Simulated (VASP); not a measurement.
# How the atoms sit in CaSn

CaSn (space group Cmcm, No. 63), with a = 4.661 Å, b = 11.268 Å and c = 4.266 Å. The picture shows the structure after relaxing cell and atoms with PBEsol with D3(BJ) dispersion in VASP.

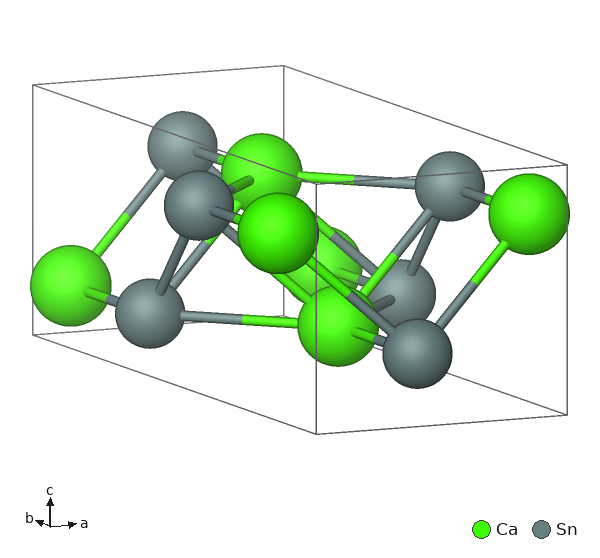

An atom on a face belongs half to this cell, one on an edge a quarter and one at a corner an eighth, since the neighbouring cells share it. That gives:

| element | place | drawn | share of each | atoms |
| --- | --- | --- | --- | --- |
| Ca | on a face | 4 | 1/2 | 2 |
| Ca | inside | 2 | 1 | 2 |
| Sn | on a face | 4 | 1/2 | 2 |
| Sn | inside | 2 | 1 | 2 |

So the cell holds 4 Ca and 4 Sn, which is four formula units of CaSn.

Its volume is 224.05 Å³ and the atoms in it weigh 635.15 u, so the density is 635.15 × 1.6605 / 224.05 = 4.71 g/cm³.

Cost of the run (VASP, cell relaxation, PBEsol+D3(BJ), CaSn, 4 atoms, k-mesh 8×8×8, cutoff 450 eV): 15 min of wall time on 4 MPI ranks of AMD EPYC 7R43 (Zen 3), shared host.
